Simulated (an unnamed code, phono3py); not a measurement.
## CaO (Lime, Fm-3m): lattice thermal conductivity

Aim: the lattice thermal conductivity of CaO (Lime) against temperature, and which phonons carry it.

Measurements to reproduce:
- thermal conductivity 27 W/m/K near room temperature (given in “Combining the AFLOW GIBBS and Elastic Libraries to efficiently and robustly screen thermo-mechanical properties of solids”, 2017, arXiv:1611.05714)
- thermal conductivity 27 W/m/K near room temperature (given in “Predicting the lattice thermal conductivity of solids by solving the Boltzmann transport equation: AFLOW - AAPL an automated, accurate and efficient framework”, 2017, arXiv:1611.05481)

Method: DFT LDA, scalar-relativistic, plane waves, PAW, in the unnamed code.

## (1) The starting structure

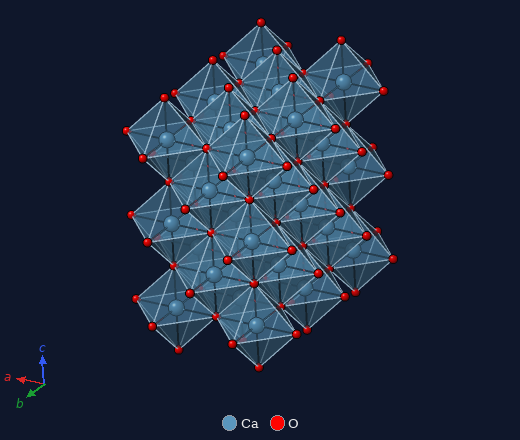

The starting structure, seen from a free direction (calcium blue, oxygen red). 1×2×2 cells are drawn. This picture shows the conventional cell, with its axes. Some periodic images of atoms are drawn too.

Structure file:

```cif
data_structure
_symmetry_space_group_name_H-M 'Fm-3m'
_symmetry_Int_Tables_number 225
_cell_length_a 4.8130
_cell_length_b 4.8130
_cell_length_c 4.8130
_cell_angle_alpha 90.000
_cell_angle_beta 90.000
_cell_angle_gamma 90.000
_cell_volume 111.49
loop_
_atom_site_label
_atom_site_type_symbol
_atom_site_symmetry_multiplicity
_atom_site_Wyckoff_symbol
_atom_site_fract_x
_atom_site_fract_y
_atom_site_fract_z
_atom_site_occupancy
Ca1 Ca 4 a 0.00000 0.00000 0.00000 1
O1 O 4 b 0.50000 0.00000 0.00000 1
```

## (2) A first coarse run

Before spending time, one coarse run tells the gap and the pressure of the starting cell.

input.yaml reads:

```yaml
crystal:
  lattice:
    - [0.0, 2.4065, 2.4065]
    - [2.4065, 0.0, 2.4065]
    - [2.4065, 2.4065, 0.0]
  atoms:
    - { symbol: Ca, position: [0.0, 0.0, 0.0] }
    - { symbol: O, position: [0.5, 0.5, 0.5] }
kpoints:
  mp_grid: { grid: [6, 6, 6] }
hamiltonian:
  xc: lda
scf:
  occupations: { method: gaussian, width: 0.1 }
output:
  forces: true
  stress: true
  eigenvalues: true
```

Started as:

```sh
> dft run input.yaml --threads 4 --pin off --max-ram 16384MiB --backend cpu --events-out ev --progress --plain --runs-dir out
```

Numbers of over 12 decimals in the logs are rounded to 6 here.

Log:

```text
Engine: dft, aarch64-unknown-linux-gnu
Pseudopotentials: kind: paw
Pseudopotential: Ca, paw, valence charge 10, recommended cutoff 420 eV (normal), Ca.paw
Pseudopotential: O, paw, valence charge 6, recommended cutoff 420 eV (normal), O.paw
Functional definition: SPW92
  exchange = slater_x
  correlation = pw_c
Crystal: 2 atoms, lattice volume = 27.873 Å³
Basis set: ecut = 420 eV, 537 PW (Γ)
Bands: 12, of which v1, the nominal top of the filled ones, is band 8 counted from 1 (7 counted from 0)
Symmetry: 48 space group operations
Space group: Fm-3m (ITA 225), of the structure as read, at distance tolerance 3.0e-5 Å
k-points: 16 of 216
Non-local potential: Ca, projectors of the file, l = 0: 3, l = 1: 2, l = 2: 2
Non-local potential: O, projectors of the file, l = 0: 2, l = 1: 2, l = 2: 1
PAW form: soft (Blöchl's): semilocal exchange-correlation on the pseudo side does not see the compensation charge
PAW frozen core: Ca, regenerated for the run's functional, and the local potential with it (the file was generated under x = pbe(κ = 0.804, μ = 0.219515), c = pbe(β = 0.066725))
PAW frozen core: O, regenerated for the run's functional, and the local potential with it (the file was generated under x = pbe(κ = 0.804, μ = 0.219515), c = pbe(β = 0.066725))
PAW one-centre angular grid: Ca, 110 points (default); XC on 64 Gauss nodes
PAW one-centre angular grid: O, 110 points (default); XC on 64 Gauss nodes
Initial density: superposition of atomic densities (neutral atoms: chi_scale 0, normalization atom), corrected by the library's trained network
Initial wavefunctions: pseudopotential atomic-orbital guess
Functional: x = slater, c = lda
SCF iter   1: F=—  HF=-2331.614839 eV  |F-HF|=—  |Δ(HF+E_count)|=         —  Δρ=1.60e-2  dr2=6.97e-2  ethr=1.77e-3  ⟨swp⟩=6.8  Hψ=1305  notcnv=0
preconditioner: auto → none  [insulator: Δε(μ)=3.229 eV  Ē_g=17.769 eV  σ=0.100 eV  W_gap=1.00  n_scr=8 (ndim 8)  ℏωp=26.3 eV  f_vac=0.000  D(μ)=0.00/eV (n_scr^D=0)  ε∞_Penn≈3.2]
SCF iter   2: F=—  HF=-2331.596520 eV  |F-HF|=—  |Δ(HF+E_count)|=   1.83e-2  Δρ=3.68e-3  dr2=3.18e-3  ethr=4.36e-4  ⟨swp⟩=1.9  Hψ=349  notcnv=0
SCF iter   3: F=—  HF=-2331.595687 eV  |F-HF|=—  |Δ(HF+E_count)|=   8.33e-4  Δρ=1.09e-3  dr2=1.24e-4  ethr=1.99e-5  ⟨swp⟩=2.5  Hψ=289  notcnv=0
SCF iter   4: F=—  HF=-2331.595644 eV  |F-HF|=—  |Δ(HF+E_count)|=   4.28e-5  Δρ=1.37e-4  dr2=3.88e-6  ethr=7.74e-7  ⟨swp⟩=1.9  Hψ=252  notcnv=0
SCF iter   5: F=—  HF=-2331.595645 eV  |F-HF|=—  |Δ(HF+E_count)|=   9.17e-7  Δρ=1.89e-5  dr2=3.63e-8  ethr=2.42e-8  ⟨swp⟩=2.4  Hψ=326  notcnv=0
SCF iter   6: F=-2331.595645 eV  HF=-2331.595645 eV  |F-HF|=5.55e-9  |Δ(HF+E_count)|=   4.58e-9  Δρ=5.32e-6  dr2=6.27e-9  ethr=2.27e-10  ⟨swp⟩=2.0  Hψ=630  notcnv=0
SCF 1 converged in 6 iterations: F = -2331.595645 eV  dr2 = 6.27e-9
  greatest PAW one-centre occupation: 0.996 electrons in one spin orbital (limit 2), on the Ca atom at site 0 (counted from 0), in its partial waves of l = 0
SCF converged after 6 iterations
Free energy (F): -2331.595645 eV
Harris-Foulkes:  -2331.595645 eV  (|F-HF|=5.55e-9)
Internal energy: -2331.595645 eV  (E = F + TS)
E sigma→0 (E₀):  -2331.595645 eV
Fermi energy:    8.983737 eV
--- Per-component energies (eV) ---
  E_band       = -105.269770
  E_kinetic    = 453.449864
  E_local      = -894.814326  (includes V_loc(G=0)·N_el)
  E_nonlocal   = 116.720892
  E_hartree    = 293.695613
  E_xc         = -209.512001
  E_vxc        = -265.596607  (∫ρ·V_xc dr)
  E_paw        = -963.138356  (= ΣΔE_a)
  E_vpaw       = -102.421865  (= ΣTr[D̂ρ^β])
  E_aug_tail   = 0.002480  (compensation charges beyond the density's cutoff)
  E_ewald      = -1128.379897
  E_core_change = 0.380087  (= ΣΔE_core)
  E_smearing   = -0.000000  (= −TS)
  E_closure    = 0.000000  (closes the sum)
  Σ components = -2331.595645   (vs F -2331.595645, Δ=0.00e0)
--- Forces (eV/Å), atoms counted from 1 ---
  atom   1  Ca    -0.00000000     0.00000000     0.00000000
  atom   2  O      0.00000000    -0.00000000    -0.00000000
  max |Σ_I F_I| component: 2.26e-29 eV/Å
--- Stress (GPa, compression-positive) ---
       -7.385764       0.000000      -0.000000
       -0.000000      -7.385764       0.000000
       -0.000000       0.000000      -7.385764
  P = ⅓ Tr σ = -7.3858 GPa (-73.858 kbar)
--- Band table (eV; the first three rows and the last of 16) ---
  k-point 0: bands = [... 4 lower, -7.9608, 7.2399, 7.2399, 7.2399, 11.7717, 13.3572, 13.3572, 13.3572]
  k-point 1: bands = [... 4 lower, -7.5914, 6.3604, 6.8873, 6.8873, 12.8814, 13.3281, 13.8216, 13.8216]
  k-point 2: bands = [... 4 lower, -6.9973, 5.0828, 6.2903, 6.2903, 13.6539, 14.7892, 14.8929, 14.8929]
  k-point 15: bands = [... 4 lower, -7.4142, 6.0136, 6.1551, 6.4177, 12.1308, 14.8025, 15.5357, 16.7556]
```

Run time: 0.29 s. Hardware: 4 threads of Arm Neoverse V1, shared host; peak memory 0.25 GiB.

A gap read on the k-mesh alone can miss the band edges.

Numbers from this step:

| Item | Value |
| --- | --- |
| pressure | -7.386 GPa |
| gap on the k-mesh | 3.488 eV |
| volume per atom | 13.94 Å³ |

The start is under -7.4 GPa at this level and looks like an insulator or semiconductor on this mesh.

## (3) Relaxation

The vibrations must be taken about the equilibrium of this functional, not about the starting cell, so the structure is relaxed.

input.yaml, the sections that differ from step 2:

```yaml
kpoints:
  mp_grid: { grid: [8, 8, 8] }
scf:
  occupations: { method: gaussian, width: 0.02 }
output:
  forces: true
  stress: true
  eigenvalues: true
  write_density: true
  write_potential: true
  elf: true
  volumetric_format: npy
relax:
  adjacent_minimum: "off"
  f_tol: 0.005
  max_steps: 80
  cell: { stress_tol: 0.05 }
# crystal, hamiltonian: as in step 2
```

Log:

```text
[...]
Crystal: 2 atoms, lattice volume = 27.873 Å³
Basis set: ecut = 420 eV, 537 PW (Γ)
Bands: 12, of which v1, the nominal top of the filled ones, is band 8 counted from 1 (7 counted from 0)
Symmetry: 48 space group operations
[...]
k-points: 29 of 512
[...]
SCF iter   1: F=—  HF=-2331.615304 eV  |F-HF|=—  |Δ(HF+E_count)|=         —  Δρ=1.62e-2  dr2=7.15e-2  ethr=1.77e-3  ⟨swp⟩=7.3  Hψ=2437  notcnv=0
[...]
SCF iter   6: F=-2331.596076 eV  HF=-2331.596076 eV  |F-HF|=1.62e-9  |Δ(HF+E_count)|=   6.20e-9  Δρ=2.89e-6  dr2=1.98e-9  ethr=1.35e-10  ⟨swp⟩=5.0  Hψ=1723  notcnv=0
SCF 1 converged in 6 iterations: F = -2331.596076 eV  dr2 = 1.98e-9
[...]
relax step   1: F+E_penalty+E_count = -2331.59607551 eV  Δ(F+E_penalty+E_count) = +0.000e0 eV  max|allowed force component| = 6.548e-29 eV/Å  Δτ_max = 0.0000 Å  P = -7.385 GPa  Ω = 27.873 Å³  (6 SCF iters, dr2 threshold 1.00e-7 eV, accepted)
Crystal: 2 atoms, lattice volume = 25.721 Å³
Basis set: ecut = 420 eV, 531 PW (Γ)
[...]
iter 1 solved again at ethr=2.03e-5 eV; its pass at ethr=3.10e-3 eV (dr2=3.25e-3 eV) is discarded
[...]
SCF iter   6: F=-2331.643220 eV  HF=-2331.643220 eV  |F-HF|=2.18e-10  |Δ(HF+E_count)|=   8.17e-8  Δρ=3.57e-6  dr2=1.05e-9  ethr=1.15e-9  ⟨swp⟩=5.2  Hψ=1879  notcnv=0
SCF 2 converged in 6 iterations: F = -2331.643220 eV  dr2 = 1.05e-9
relax step   2: F+E_penalty+E_count = -2331.64321976 eV  Δ(F+E_penalty+E_count) = -4.714e-2 eV  max|allowed force component| = 7.971e-30 eV/Å  Δτ_max = 0.0000 Å  P = +2.245 GPa  Ω = 25.721 Å³  energy of the carried Pulay correction = +8.206e-3 eV  (6 SCF iters, dr2 threshold 2.00e-7 eV, accepted)
Crystal: 2 atoms, lattice volume = 26.192 Å³
[...]
SCF iter   5: F=-2331.644296 eV  HF=-2331.644296 eV  |F-HF|=9.43e-10  |Δ(HF+E_count)|=   2.00e-7  Δρ=9.06e-6  dr2=7.29e-9  ethr=1.25e-9  ⟨swp⟩=8.0  Hψ=2367  notcnv=0
SCF 3 converged in 5 iterations: F = -2331.644296 eV  dr2 = 7.29e-9
relax step   3: F+E_penalty+E_count = -2331.64429595 eV  Δ(F+E_penalty+E_count) = -1.076e-3 eV  max|allowed force component| = 6.689e-30 eV/Å  Δτ_max = 0.0000 Å  P = -0.217 GPa  Ω = 26.192 Å³  energy of the carried Pulay correction = +6.352e-3 eV  (5 SCF iters, dr2 threshold 2.00e-7 eV, accepted)
[...]
relax step   4: F+E_penalty+E_count = -2331.64449013 eV  Δ(F+E_penalty+E_count) = -1.942e-4 eV  max|allowed force component| = 7.889e-30 eV/Å  Δτ_max = 0.0000 Å  P = -0.005 GPa  Ω = 26.150 Å³  energy of the carried Pulay correction = +6.517e-3 eV  (4 SCF iters, dr2 threshold 1.18e-7 eV, accepted)
[...]
relax step   5: F+E_penalty+E_count = -2331.63953459 eV  Δ(F+E_penalty+E_count) = +4.956e-3 eV  max|allowed force component| = 3.155e-30 eV/Å  Δτ_max = 0.0000 Å  P = -0.317 GPa  Ω = 26.150 Å³  stress off target by 3.17e-1 GPa  SCF on the basis re-selected at this cell (its energy is not comparable with the rows above)  (7 SCF iters)
[...]
relax step   6: F+E_penalty+E_count = -2331.63984682 eV  Δ(F+E_penalty+E_count) = -3.122e-4 eV  max|allowed force component| = 5.719e-30 eV/Å  Δτ_max = 0.0000 Å  P = +0.001 GPa  Ω = 26.087 Å³  energy of the carried Pulay correction = +2.498e-4 eV  (4 SCF iters, dr2 threshold 2.00e-7 eV, accepted)
[...]
SCF iter   1: F=—  HF=-2331.639768 eV  |F-HF|=—  |Δ(HF+E_count)|=         —  Δρ=1.27e-5  dr2=2.25e-8  ethr=2.30e-6  ⟨swp⟩=2.2  Hψ=3250  notcnv=0
eigensolver tolerance schedule: the retry pair's looser diagonalisation over-reported the residual by 16379.53 of it (diagonalisation noise at an unbounded share of the residual, at the tolerance the schedule requests for it); recorded, not acted on — ethr = c·dr2/N_el stays at c = 1.0e-1
[...]
SCF iter   2: F=—  HF=-2331.639767 eV  |F-HF|=—  |Δ(HF+E_count)|=   7.49e-7  Δρ=9.65e-6  dr2=2.21e-8  ethr=1.41e-10  ⟨swp⟩=2.7  Hψ=619  notcnv=0
[...]
SCF iter   5: F=-2331.639767 eV  HF=-2331.639767 eV  |F-HF|=1.64e-11  |Δ(HF+E_count)|=  2.96e-11  Δρ=2.80e-7  dr2=1.71e-11  ethr=1.00e-12  ⟨swp⟩=4.0  Hψ=1558  notcnv=0
SCF 7 converged in 5 iterations: F = -2331.639767 eV  dr2 = 1.71e-11
relax step   7: F+E_penalty+E_count = -2331.63976744 eV  Δ(F+E_penalty+E_count) = +7.938e-5 eV  max|allowed force component| = 1.098e-29 eV/Å  Δτ_max = 0.0000 Å  P = -0.007 GPa  Ω = 26.087 Å³  stress off target by 7.15e-3 GPa  SCF on the basis re-selected at this cell (its energy is not comparable with the rows above)  (5 SCF iters)
[...]
SCF converged after 5 iterations
Free energy (F): -2331.639767 eV
[...]
Internal energy: -2331.639767 eV  (E = F + TS)
E sigma→0 (E₀):  -2331.639767 eV
Fermi energy:    9.720034 eV
[...]
--- Stress (GPa, compression-positive) ---
       -0.007148      -0.000000      -0.000000
       -0.000000      -0.007148      -0.000000
       -0.000000      -0.000000      -0.007148
  P = ⅓ Tr σ = -0.0071 GPa (-0.071 kbar)
--- Band table (eV; the first three rows and the last of 29) ---
  k-point 0: bands = [... 4 lower, -7.3324, 7.9948, 7.9948, 7.9948, 13.0830, 14.2648, 14.2648, 14.2648]
  k-point 1: bands = [... 4 lower, -7.0269, 7.4269, 7.7558, 7.7558, 13.7761, 14.2286, 14.5553, 14.5553]
  k-point 2: bands = [... 4 lower, -6.4520, 6.3513, 7.2496, 7.2496, 14.3158, 15.2637, 15.3212, 15.3212]
  k-point 28: bands = [... 4 lower, -6.5536, 6.5878, 6.9273, 6.9273, 14.3827, 14.3827, 16.8154, 17.9650]
--- Relaxed structure (5 steps of the walk, 5 accepted, 2 SCFs on fresh bases) ---
  F+E_penalty+E_count = -2331.63976744 eV   max|allowed force component| = 1.098e-29 eV/Å   (the final SCF, on the basis selected at the relaxed cell)
  cell:  # Å, volume = 26.0869 Å³
    - [0, 2.353951, 2.353951]
    - [2.353951, 0, 2.353951]
    - [2.353951, 2.353951, 0]
  atoms:
    - { symbol: Ca, position: [0, 0, 0] }
    - { symbol: O, position: [0.5, 0.5, 0.5] }
```

It took 2 s on 4 threads; peak memory 0.28 GiB.

Relaxation path:

```csv
step,energy less that of the first step (eV),largest force component (eV/Å),pressure (GPa),volume (Å³)
1,0.0000,0.0000,-7.38,27.87
2,-0.0471,0.0000,2.25,25.72
3,-0.0482,0.0000,-0.22,26.19
4,-0.0484,0.0000,-0.01,26.15
5*,-0.0435,0.0000,-0.32,26.15
6,-0.0438,0.0000,0.00,26.09
7*,-0.0437,0.0000,-0.01,26.09
```

Relaxation steps marked * repeat the geometry before them on a plane-wave basis chosen anew for their cell, so energy and pressure can jump there.

Forces are held to the 48 operations that the run works with; a distortion that breaks them can't arise in this run.

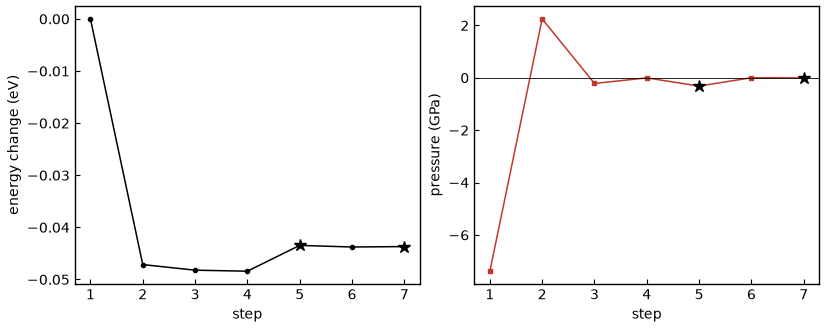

Energy and pressure along the relaxation. Stars mark steps on a basis chosen anew.

```csv
"conventional cell, symmetrised",before,after,change
a (Å),4.813,4.708,-2.2 %
b (Å),4.813,4.708,-2.2 %
c (Å),4.813,4.708,-2.2 %
volume (Å³/atom),13.94,13.04,-6.4 %
```

Final coordinates:

```xyz
2
Lattice="0.0000 2.3540 2.3540 2.3540 0.0000 2.3540 2.3540 2.3540 0.0000" Properties=species:S:1:pos:R:3 pbc="T T T"
Ca    0.0000    0.0000    0.0000
O     2.3540    2.3540    2.3540
```

Numbers from this step:

* pressure: -0.007148 GPa
* gap on the k-mesh: 3.451 eV
* volume per atom: 13.04 Å³

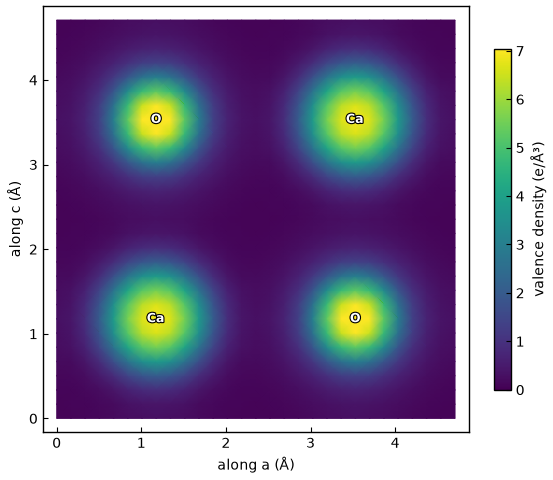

Valence density in the ac plane of the conventional cell at fractional y = 0.000, with atoms of Ca and O within 0.2 Å of it. It is the smooth field of the valence electrons, not physical close to the nuclei. The map starts off the cell's origin, so that atoms lie inside it.

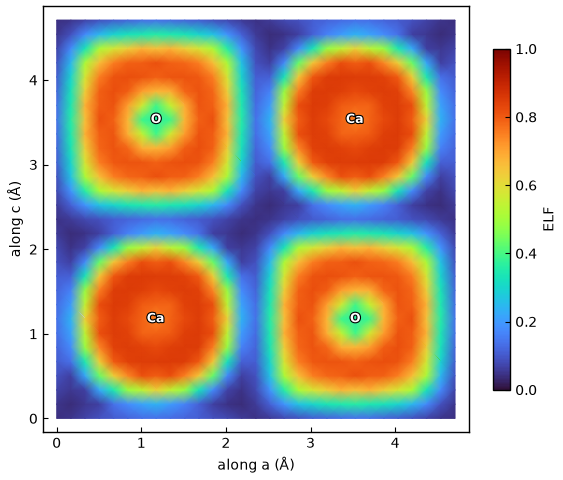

ELF in the ac plane of the conventional cell at fractional y = 0.000, with atoms of Ca and O within 0.2 Å of it. It is the smooth field of the valence electrons, not physical close to the nuclei. The map starts off the cell's origin, so that atoms lie inside it.

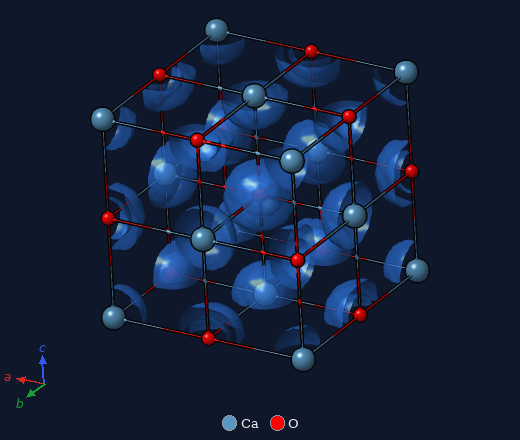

Surface of ELF = 0.78.

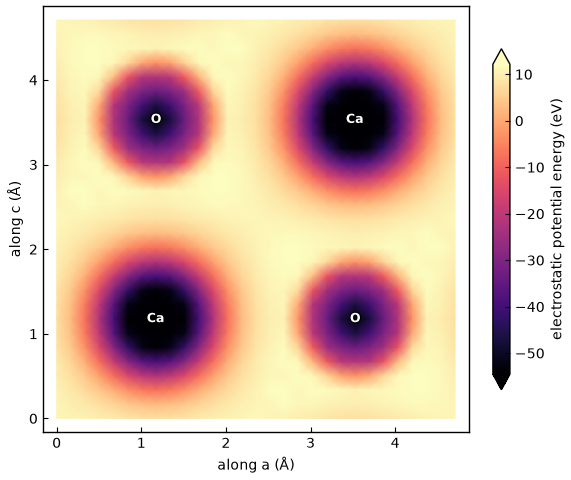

Electrostatic potential energy in the ac plane of the conventional cell at fractional y = 0.000, with atoms of Ca and O within 0.2 Å of it. With pseudopotentials it is smooth inside the atoms' cores, unlike the true potential. The map starts off the cell's origin, so that atoms lie inside it.

The relaxation ends with a pressure of -0.01 GPa.

## (4) Relaxing to small residual forces and stress

The relaxation is repeated with tighter thresholds on force and stress, since phonons are sensitive to what is left; a change of mesh or smearing in the input moves the cell too.

input.yaml reads:

```yaml
crystal:
  lattice:
    - [0.0, 2.3539509344, 2.3539509344]
    - [2.3539509344, 0.0, 2.3539509344]
    - [2.3539509344, 2.3539509344, 0.0]
  atoms:
    - { symbol: Ca, position: [0.0, 0.0, 0.0] }
    - { symbol: O, position: [0.5, 0.5, 0.5] }
kpoints:
  mp_grid: { grid: [9, 9, 9] }
hamiltonian:
  xc: lda
scf:
  occupations: { method: fixed }
output:
  forces: true
  stress: true
  eigenvalues: true
relax:
  adjacent_minimum: "off"
  f_tol: 0.001
  max_steps: 60
  cell: { stress_tol: 0.01 }
```

Log:

```text
[...]
Crystal: 2 atoms, lattice volume = 26.087 Å³
Basis set: ecut = 420 eV, 531 PW (Γ)
Bands: 12, of which v1, the nominal top of the filled ones, is band 8 counted from 1 (7 counted from 0)
Symmetry: 48 space group operations
[...]
k-points: 35 of 729
[...]
k-point 34: bands = [... 4 lower, -6.5248, 6.4869, 6.8833, 7.0022, 13.9319, 14.9437, 16.8639, 17.8380]
--- Relaxed structure (1 steps of the walk, 1 accepted, 1 SCFs on fresh bases) ---
[...]
cell:  # Å, volume = 26.0869 Å³
    - [0.0, 2.3539509344, 2.3539509344]
    - [2.3539509344, 0.0, 2.3539509344]
    - [2.3539509344, 2.3539509344, 0.0]
  atoms:
    - { symbol: Ca, position: [0.0, 0.0, 0.0] }
    - { symbol: O, position: [0.500000, 0.500000, 0.500000] }
[key lines of the parts left out:]
SCF converged after 5 iterations
Free energy (F): -2331.639692 eV
Fermi energy:    7.994730 eV
P = ⅓ Tr σ = -0.0084 GPa (-0.084 kbar)
```

The job ended after 0.68 s (4 threads; peak memory 0.27 GiB; 2 s of CPU time).

Little changed from the start: no atom moved by 0.005 Å and no cell edge by 0.1 %.

This step gave:

```yaml
pressure: -0.008414 GPa
gap_on_the_k_mesh: 3.511 eV
```

The residual pressure is -0.0084 GPa, small enough for phonons.

## (5) A faulty attempt

This input was changed on purpose, to see how the program answers.

input.yaml, the sections that differ from step 4:

```yaml
kpoints:
  mp_grid: { grid: [6, 6, 6] }
scf:
  occupations: { method: fixed }
  max_iter: 100
output:
  eigenvalues: true
phonons:
  supercell: [2, 2, 2]
  dielectric: false
  third_order: { supercell: [2, 2, 2], pair_cutoff: 2.504 }
  lattice_thermal_conductivity:
    qmesh: [11, 11, 11]
    temperatures: [300]
    isotope_mass_variance:
      - { species: Ca, variance: -0.0001 }
      - { species: O, variance: -0.0001 }
# crystal, hamiltonian: as in step 4
# relax: removed
```

Log:

```text
Error: 2 input errors — fix all and re-run
  1. invalid value for `phonons.lattice_thermal_conductivity.isotope_mass_variance[].variance`: must be finite and ≥ 0; got -0.0001
  2. invalid value for `phonons.lattice_thermal_conductivity.isotope_mass_variance[].variance`: must be finite and ≥ 0; got -0.0001
```

It took 0.03 s on 4 threads; peak memory 0.031 GiB.

The input was rejected at the start.

The program's message: “Error: 2 input errors — fix all and re-run
  1. invalid value for `phonons.lattice_thermal_conductivity.isotope_mass_variance[].variance`: must be finite and ≥ 0; got -0.0001
  2. invalid value for `p …”

The fault put into the input: a negative mass variance.

(Part 1 of 4 ends here.)

[Logs are printed without paths, hosts, clocks, repeated set-up lines and the standing remarks that a program may print on its own settings, such as how far it seeks lower states.]

[Hosts, paths, dates, database ids (printed as entryN), source tags and the programs' standing remarks are cut or masked in the printed files.]

[A step with changed settings may run another functional than the one named; its input shows which.]
